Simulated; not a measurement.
## Angle-resolved view of the (100) face of rock-salt YSe (8-atom slab)

How far below the vacuum do the levels of the (100) face of rock-salt YSe (8-atom slab) lie, and where along the normal do they sit?

Main program and level: unnamed code; DFT, LDA, plane-wave PAW, default files, scalar-relativistic, in the first sound run; inputs show where later runs differ.

## (1) The structure

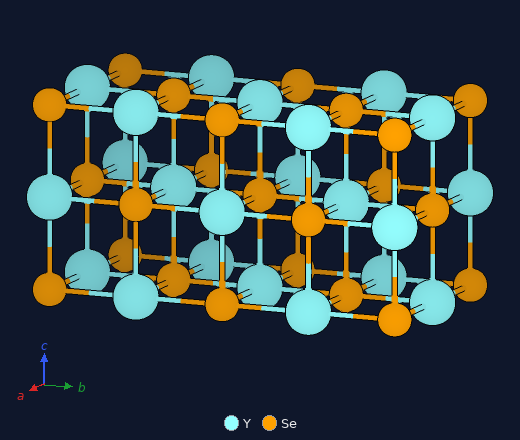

The starting structure, seen slightly off an axis (yttrium teal, selenium orange). 1×2×1 cells are drawn. This picture shows the conventional cell, with its axes. Some periodic images of atoms are drawn too.

## (2) The crystal that the slab is cut from

The crystal itself, as given and without relaxation, is the reference for what the surface changes.

input.yaml

```yaml
crystal:
  lattice:
    - [0.0, 2.8515, 2.8515]
    - [2.8515, 0.0, 2.8515]
    - [2.8515, 2.8515, 0.0]
  atoms:
    - { symbol: "Y", position: [0.5, 0.5, 0.5] }
    - { symbol: Se, position: [0.0, 0.0, 0.0] }
kpoints:
  mp_grid: { grid: [8, 8, 8] }
scf:
  occupations: { method: fermi_dirac, width: 0.02 }
  n_extra_bands: 12
hamiltonian:
  xc: lda
  pseudopotentials: { kind: paw }
output:
  forces: true
  stress: true
  efg: { contact_densities: true }
  dos:
    projected: true
    de: 0.05
    e_range: [-30, 12]
    nscf_kmesh: { grid: [12, 12, 12] }
```

Started as:

```bash
> dft run input.yaml --threads 4 --pin off --max-ram 8192MiB --backend cpu --events-out ev --progress --plain --runs-dir out
```

Numbers of over 12 decimals in the logs are rounded to 6 here.

What it wrote:

```text
scf.n_extra_bands = 12 over 14 filled bands (N_el = 27.0): the run solves 26 bands
Y: output.efg is read without spin–orbit coupling, which moves field gradients at and beside such atoms by some per cent and up to a factor of two; PAW files take it under magnetization.noncollinear and magnetization.spin_orbit
Engine: dft, x86_64-unknown-linux-gnu
Pseudopotentials: kind: paw
Pseudopotential: Y, paw, valence charge 11, recommended cutoff 420 eV (normal), Y.paw
Pseudopotential: Se, paw, valence charge 16, recommended cutoff 420 eV (normal), Se.paw
Functional definition: SPW92
  exchange = slater_x
  correlation = pw_c
Crystal: 2 atoms, lattice volume = 46.371 Å³
Basis set: ecut = 420 eV, 893 PW (Γ)
Bands: 26, of which v1, the nominal top of the filled ones, is band 14 counted from 1 (13 counted from 0)
Symmetry: 48 space group operations
Space group: Fm-3m (ITA 225), of the structure as read, at distance tolerance 3.6e-5 Å
k-points: 29 of 512
Non-local potential: Y, projectors of the file, l = 0: 3, l = 1: 2, l = 2: 2, l = 3: 1
Non-local potential: Se, projectors of the file, l = 0: 2, l = 1: 2, l = 2: 3, l = 3: 1
PAW form: soft (Blöchl's): semilocal exchange-correlation on the pseudo side does not see the compensation charge
PAW frozen core: Y, regenerated for the run's functional, and the local potential with it (the file was generated under x = pbe(κ = 0.804, μ = 0.219515), c = pbe(β = 0.066725))
PAW frozen core: Se, regenerated for the run's functional, and the local potential with it (the file was generated under x = pbe(κ = 0.804, μ = 0.219515), c = pbe(β = 0.066725))
PAW one-centre angular grid: Y, 590 points (default); XC on 64 Gauss nodes
PAW one-centre angular grid: Se, 590 points (default); XC on 64 Gauss nodes
Initial density: superposition of atomic densities (neutral atoms: chi_scale 0, normalization atom), corrected by the library's trained network
Initial wavefunctions: pseudopotential atomic-orbital guess
Functional: x = slater, c = lda
SCF iter   1: F=—  HF=-9132.629902 eV  |F-HF|=—  |Δ(HF+E_count)|=         —  Δρ=5.26e-3  dr2=4.08e-3  ethr=1.77e-3  ⟨swp⟩=6.2  Hψ=3726  notcnv=0  defer=11
preconditioner: auto → none  [insulator: Δε(μ)=0.082 eV  Ē_g=13.847 eV  σ=0.020 eV  W_gap=0.50  n_scr=14 (ndim 8)  ℏωp=16.4 eV  f_vac=0.000  D(μ)=2.07/eV (n_scr^D=14)  ε∞_Penn≈2.4]
SCF iter   2: F=—  HF=-9132.628358 eV  |F-HF|=—  |Δ(HF+E_count)|=   1.54e-3  Δρ=2.39e-3  dr2=7.72e-4  ethr=1.51e-5  ⟨swp⟩=2.0  Hψ=1128  notcnv=0  defer=102
SCF iter   3: F=—  HF=-9132.628247 eV  |F-HF|=—  |Δ(HF+E_count)|=   1.11e-4  Δρ=2.40e-4  dr2=1.20e-5  ethr=2.86e-6  ⟨swp⟩=3.0  Hψ=852  notcnv=0  defer=102
SCF iter   4: F=—  HF=-9132.628243 eV  |F-HF|=—  |Δ(HF+E_count)|=   4.03e-6  Δρ=4.34e-5  dr2=1.29e-6  ethr=4.43e-8  ⟨swp⟩=2.0  Hψ=962  notcnv=0  defer=102
iter 5 did not close the SCF: its close was put off for the readings that it lacked (scf_convergence_deferred on its scf_iter line)
SCF iter   5: F=-9132.628242 eV  HF=-9132.628242 eV  |F-HF|=7.36e-8  |Δ(HF+E_count)|=   9.18e-7  Δρ=1.06e-5  dr2=8.71e-8  ethr=4.77e-9  ⟨swp⟩=2.0  Hψ=968  notcnv=0  defer=102
SCF iter   6: F=-9132.628242 eV  HF=-9132.628242 eV  |F-HF|=8.44e-10  |Δ(HF+E_count)|=   3.04e-8  Δρ=2.19e-6  dr2=1.21e-9  ethr=3.23e-10  ⟨swp⟩=6.2  Hψ=3252  notcnv=0
SCF 1 converged in 6 iterations: F = -9132.628242 eV  dr2 = 1.21e-9
  greatest PAW one-centre occupation: 1.000 electrons in one spin orbital (limit 2), on the Se atom at site 1 (counted from 0), in its partial waves of l = 2
NSCF: frozen V_eff on 72 k-points
SCF converged after 6 iterations
Free energy (F): -9132.628242 eV
Harris-Foulkes:  -9132.628242 eV  (|F-HF|=8.44e-10)
Internal energy: -9132.625535 eV  (E = F + TS)
E sigma→0 (E₀):  -9132.626888 eV
Entropy (-TS):   -0.002707 eV (-1.354 meV/atom)
Fermi energy:    12.717011 eV
--- Per-component energies (eV) ---
  E_band       = -434.691829
  E_kinetic    = 429.028645
  E_local      = -2880.809168  (includes V_loc(G=0)·N_el)
  E_nonlocal   = -535.860463
  E_hartree    = 1348.067816
  E_xc         = -278.022275
  E_vxc        = -300.634664  (∫ρ·V_xc dr)
  E_paw        = -4551.156268  (= ΣΔE_a)
  E_vpaw       = 157.447840  (= ΣTr[D̂ρ^β])
  E_aug_tail   = -0.000596  (compensation charges beyond the density's cutoff)
  E_ewald      = -2666.420173
  E_core_change = 2.546948  (= ΣΔE_core)
  E_smearing   = -0.002707  (= −TS)
  E_closure    = -0.000000  (closes the sum)
  Σ components = -9132.628242   (vs F -9132.628242, Δ=0.00e0)
--- Forces (eV/Å), atoms counted from 1 ---
  atom   1  Y      0.00000000    -0.00000000    -0.00000000
  atom   2  Se     0.00000000    -0.00000000    -0.00000000
  max |Σ_I F_I| component: 3.31e-29 eV/Å
--- Stress (GPa, compression-positive) ---
       -2.710548      -0.000000      -0.000000
       -0.000000      -2.710548       0.000000
       -0.000000      -0.000000      -2.710548
  P = ⅓ Tr σ = -2.7105 GPa (-27.105 kbar)
--- PAW observables at the nuclei: V_zz in 10²¹ V/m², potentials from the cell's mean, atoms counted from 1 ---
  atom   1  Y  V_zz =    +0.000000   η = 0.0000   by run symmetry: forbidden
            electrostatic potential = -5717.241069 V   contact ρ = 441917.912211 e/Å³
  atom   2  Se V_zz =    +0.000000   η = 0.0000   by run symmetry: forbidden
            electrostatic potential = -4713.695548 V   contact ρ = 261612.456955 e/Å³
--- Band table (eV; the first three rows and the last of 29) ---
  k-point 0: bands = [... 10 lower, 9.7836, 9.7836, 9.7836, 12.5129, 12.5129, 12.5129, 13.3124, 13.3124, ... 8 higher]
  k-point 1: bands = [... 10 lower, 8.8383, 9.3267, 9.3267, 12.6676, 12.7957, 12.7957, 14.0276, 14.0276, ... 8 higher]
  k-point 2: bands = [... 10 lower, 7.3770, 8.5832, 8.5832, 12.9544, 13.4929, 13.4929, 15.6158, 15.6158, ... 8 higher]
  k-point 28: bands = [... 10 lower, 7.5823, 7.7148, 7.7148, 13.5844, 13.5844, 15.0643, 15.6919, 15.9661, ... 8 higher]
```

Wall time 2.6 s (4 threads of INTEL XEON PLATINUM 8581C at 2.10GHz (Emerald Rapids), shared host); peak memory 0.43 GiB; 5.5 s of CPU time.

In the SCF lines HF is the Harris–Foulkes energy and dr2 the Hartree energy of the density residual, in eV; the loop may stop once dr2 is under the threshold and the program's other checks hold. Hψ counts applications of the Hamiltonian.

This step gave:

```
free energy                                    : -9132.6282 eV
energy at zero smearing                        : -9132.6269 eV
smearing term TS                               : 0.002707 eV
Fermi energy                                   : 12.72 eV
symmetry operations                            : 48
pressure                                       : -2.711 GPa
zero of energy                                 : Fermi level
share of occupied states in no projected shell : 0.0044 of the occupied states in the window
DOS at the Fermi level                         : 1.023 states/eV/cell
```

Recipe: projected DOS times atomic cross section and asymmetry factor (linear light, 30° from the polarisation), occupied states only, Fermi edge at 20 K, a Lorentzian width of 0.05 eV growing by 0 eV per eV of binding energy, and a resolution of 0.6 eV. Curves are cut 10 eV under the photon energy, above any shell that the free atom's threshold puts out of reach, or at the lower edge of the window: 11.2 eV at 21.2 eV, 25.2 eV at 100 eV, 25.2 eV at 600 eV, 25.2 eV at 1486.7 eV and 25.2 eV at 9251.7 eV. Matrix elements of the solid and inelastic losses aren't modelled, nor non-dipole terms, which matter above 3 keV.

How the area divides among the shells (%):

```tsv
shell	21.2 eV	100 eV	600 eV	1486.7 eV	9251.7 eV
Y 5s	0.1	1.6	0.4	0.5	1.4
Y 4p	0.0	43.5	62.3	67.0	59.0
Y 4d	38.1	6.3	9.5	4.3	0.6
Se 4s	0.0	30.1	9.3	10.9	27.8
Se 4p	61.7	18.5	18.4	17.2	11.2
```

At the Fermi level the DOS is 1.02 states/eV a cell, and on the broadened curves Y 4d holds 82 % of the total there.

## (3) Relaxation

System of this step: YSe. The cell holds 8 atoms: 4 Se and 4 Y. Its edges and angles: a = 4.033 Å, b = 5.703 Å, c = 24.555 Å, α = 90.0°, β = 90.0°, γ = 135.0°. It derives from YSe. How the cell was made: stoichiometric; both faces alike. Regions: L1, 2 atoms (1 Se and 1 Y); L2, 2 atoms (1 Se and 1 Y); L3, 2 atoms (1 Se and 1 Y); rest, 2 atoms (1 Y and 1 Se). Vacuum lies along c.

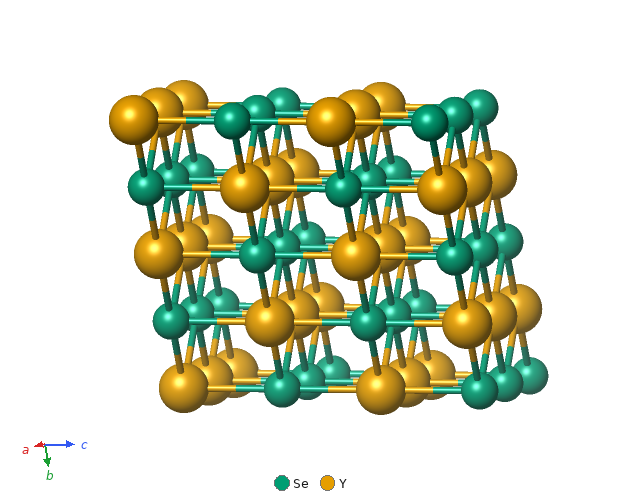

The cell of this step (selenium teal, yttrium orange). 2×2×1 cells are drawn. Some periodic images of atoms are drawn too.

Levels and vacuum steps follow bond lengths, so the atoms are relaxed first. 4 atoms are held to stand for the bulk.

input.yaml

```yaml
crystal:
  lattice:
    - [4.0326299731, 0.0, 0.0]
    - [-4.0326299731, 4.0326299731, 0.0]
    - [0.0, 0.0, 24.5545]
  atoms:
    - { symbol: Se, position: [1.0, 1.0, 0.67419414] }
    - { symbol: "Y", position: [1.0, 0.5, 0.67419414] }
    - { symbol: Se, position: [1.0, 0.5, 0.558064713] }
    - { symbol: "Y", position: [1.0, 1.0, 0.558064713] }
    - { symbol: Se, position: [1.0, 1.0, 0.441935287] }
    - { symbol: "Y", position: [1.0, 0.5, 0.441935287] }
    - { symbol: "Y", position: [1.0, 1.0, 0.32580586] }
    - { symbol: Se, position: [1.0, 0.5, 0.32580586] }
kpoints:
  mp_grid: { grid: [8, 8, 1] }
scf:
  occupations: { method: fermi_dirac, width: 0.02 }
  n_extra_bands: 8
hamiltonian:
  xc: lda
  pseudopotentials: { kind: paw }
output:
  forces: true
  write_potential: true
  volumetric_format: []
relax:
  f_tol: 0.03
  max_steps: 45
  constraints: [{ sites: [2, 3, 4, 5] }]
```

What it wrote:

```text
[...]
Crystal: 8 atoms, lattice volume = 399.308 Å³
Basis set: ecut = 420 eV, 7819 PW (Γ)
Bands: 62, of which v1, the nominal top of the filled ones, is band 54 counted from 1 (53 counted from 0)
Symmetry: 16 space group operations
[...]
k-points: 15 of 64
[...]
SCF iter   1: F=—  HF=-36528.777330 eV  |F-HF|=—  |Δ(HF+E_count)|=         —  Δρ=3.78e-3  dr2=2.13e-1  ethr=1.77e-3  ⟨swp⟩=8.1  Hψ=3672  notcnv=0  defer=1
[...]
SCF iter   6: F=-36528.761481 eV  HF=-36528.761482 eV  |F-HF|=9.40e-7  |Δ(HF+E_count)|=   1.57e-5  Δρ=3.02e-5  dr2=1.26e-5  ethr=2.08e-8  ⟨swp⟩=13.1  Hψ=9117  notcnv=0
SCF 1 converged in 6 iterations: F = -36528.761481 eV  dr2 = 1.26e-5
[...]
relax step   1: F+E_penalty+E_count = -36528.76148059 eV  Δ(F+E_penalty+E_count) = +0.000e0 eV  max|allowed force component| = 1.149e0 eV/Å  Δτ_max = 0.0000 Å  (6 SCF iters, dr2 threshold 2.25e-5 eV, accepted)
[...]
iter 1 solved again at ethr=1.14e-4 eV; its pass at ethr=3.10e-3 eV (dr2=1.23e-1 eV) is discarded
[...]
SCF iter   5: F=-36529.080050 eV  HF=-36529.080074 eV  |F-HF|=2.41e-5  |Δ(HF+E_count)|=   2.29e-5  Δρ=4.47e-5  dr2=2.83e-5  ethr=7.64e-8  ⟨swp⟩=11.1  Hψ=8847  notcnv=0
SCF 2 converged in 5 iterations: F = -36529.080050 eV  dr2 = 2.83e-5
relax step   2: F+E_penalty+E_count = -36529.08005015 eV  Δ(F+E_penalty+E_count) = -3.186e-1 eV  max|allowed force component| = 8.904e-2 eV/Å  Δτ_max = 0.1981 Å  (5 SCF iters, dr2 threshold 8.25e-5 eV, accepted)
SCF iter   1: F=—  HF=-36529.081059 eV  |F-HF|=—  |Δ(HF+E_count)|=         —  Δρ=3.43e-4  dr2=8.28e-4  ethr=3.57e-6  ⟨swp⟩=3.3  Hψ=2080  notcnv=0  defer=27
[...]
SCF iter   6: F=-36529.081065 eV  HF=-36529.081065 eV  |F-HF|=7.11e-9  |Δ(HF+E_count)|=   7.05e-9  Δρ=1.65e-6  dr2=2.45e-8  ethr=9.26e-11  ⟨swp⟩=9.9  Hψ=6177  notcnv=0
SCF 3 converged in 6 iterations: F = -36529.081065 eV  dr2 = 2.45e-8
relax step   3: F+E_penalty+E_count = -36529.08106544 eV  Δ(F+E_penalty+E_count) = -1.015e-3 eV  max|allowed force component| = 1.062e-2 eV/Å  Δτ_max = 0.0129 Å  (6 SCF iters, accepted)
NSCF: frozen V_eff on 15 k-points
the band table was solved once a step of the walk had ended and its energy, with any forces and stress, was formed, with the checks that follow a solve (4561 applications of the Hamiltonian). They found nothing against the state; the energy, forces and stress were not computed again (output.eigenvalues in the input reference)
SCF converged after 6 iterations
Free energy (F): -36529.081065 eV
[...]
Internal energy: -36529.072340 eV  (E = F + TS)
E sigma→0 (E₀):  -36529.076703 eV
Entropy (-TS):   -0.008726 eV (-1.091 meV/atom)
Fermi energy:    4.500663 eV
[...]
--- Forces (eV/Å), atoms counted from 1 ---
  atom   1  Se     0.00000000     0.00000000    -0.00158174
  atom   2  Y      0.00000000     0.00000000    -0.01062339
  atom   3  Se     0.00000000     0.00000000    -0.51439186
  atom   4  Y      0.00000000     0.00000000     0.11369092
  atom   5  Se     0.00000000     0.00000000     0.51439186
  atom   6  Y      0.00000000     0.00000000    -0.11369092
  atom   7  Y      0.00000000     0.00000000     0.01062339
  atom   8  Se     0.00000000     0.00000000     0.00158174
  max |Σ_I F_I| component: 1.85e-16 eV/Å
--- Band table (eV; the first three rows and the last of 15) ---
  k-point 0: bands = [... 50 lower, 1.4184, 1.4184, 2.4337, 2.8401, 3.5858, 4.1599, 4.5472, 4.5472, ... 4 higher]
  k-point 1: bands = [... 50 lower, 1.0767, 1.1289, 2.9868, 3.3479, 3.9848, 4.5023, 4.5110, 4.6485, ... 4 higher]
  k-point 2: bands = [... 50 lower, 0.5778, 0.6007, 4.0049, 4.2564, 4.3905, 4.9425, 4.9463, 4.9933, ... 4 higher]
  k-point 14: bands = [... 50 lower, 0.8958, 0.8958, 2.6693, 2.6693, 4.2505, 4.2505, 6.2376, 6.2376, ... 4 higher]
--- Relaxed structure (3 steps of the walk, 3 accepted, 0 SCFs on fresh bases) ---
  F+E_penalty+E_count = -36529.08106544 eV   max|allowed force component| = 1.062e-2 eV/Å
  atoms:
    - { symbol: Se, position: [1.0, 1.0, 0.678622] }
    - { symbol: Y, position: [1.0, 0.5, 0.666650] }
    - { symbol: Se, position: [1.0, 0.5, 0.558064713] }
    - { symbol: Y, position: [1.0, 1.0, 0.558064713] }
    - { symbol: Se, position: [1.0, 1.0, 0.441935] }
    - { symbol: Y, position: [1.0, 0.5, 0.441935] }
    - { symbol: Y, position: [1.0, 1.0, 0.333350] }
    - { symbol: Se, position: [1.0, 0.5, 0.321378] }
```

Elapsed: 11 s, on 4 threads; peak memory 1.1 GiB.

Relaxation path:

```tsv
step	energy less that of the first step (eV)	largest force component (eV/Å)
1	0.0000	1.1487
2	-0.3186	0.0890
3	-0.3196	0.0106
```

The run keeps the 16 symmetry operations that it works with, so distortions that break them were not tested.

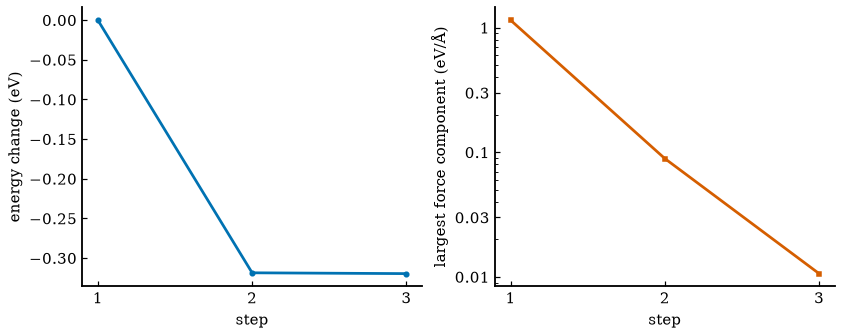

Energy and largest force along the relaxation.

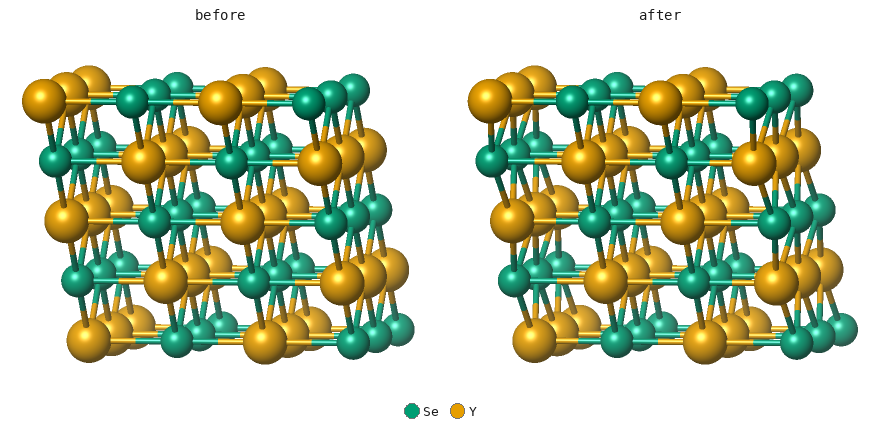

The structure before and after the relaxation, drawn at the same scale.

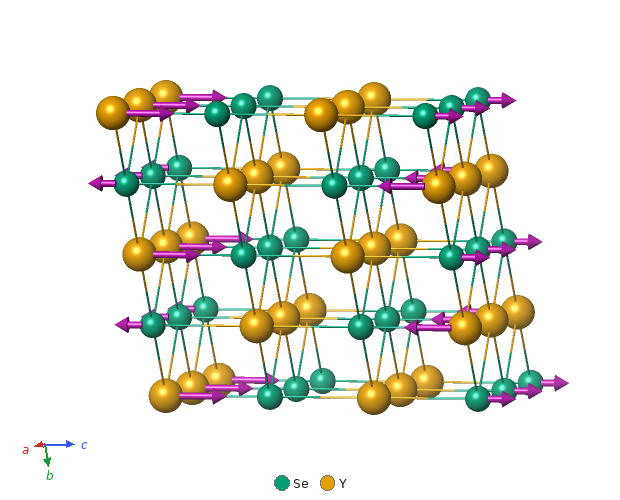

Displacements in the relaxation, exaggerated; the longest in the cell stands for 0.19 Å. 2×2×1 cells are drawn. Some periodic images of atoms are drawn too.

The atoms that moved most (Å):

```tsv
atom	dx	dy	dz	length
Y7	0.000	0.000	0.185	0.185
Y2	0.000	0.000	-0.185	0.185
Se8	0.000	0.000	-0.109	0.109
Se1	0.000	0.000	0.109	0.109
```

Numbers from this step:

```
free energy               : -36529.0811 eV
energy at zero smearing   : -36529.0767 eV
smearing term TS          : 0.008726 eV
Fermi energy              : 4.501 eV
symmetry operations       : 16
work function, upper face : 2.692 eV
work function, lower face : 2.692 eV
```

The relaxation ends 40 meV an atom lower, with a largest force component of 0.011 eV/Å on the free atoms.

(Part 1 of 3 ends here.)

[Logs are printed without paths, hosts, clocks, repeated set-up lines and the standing remarks that a program may print on its own settings, such as how far it seeks lower states.]

[Hosts, paths, dates, database ids (printed as entryN), source tags and the programs' standing remarks are cut or masked in the printed files.]

[Maps of the electrostatic potential energy from the program leave out the sawtooth potential of an applied field or a dipole correction, so their vacuum need not be flat; work functions include it.]
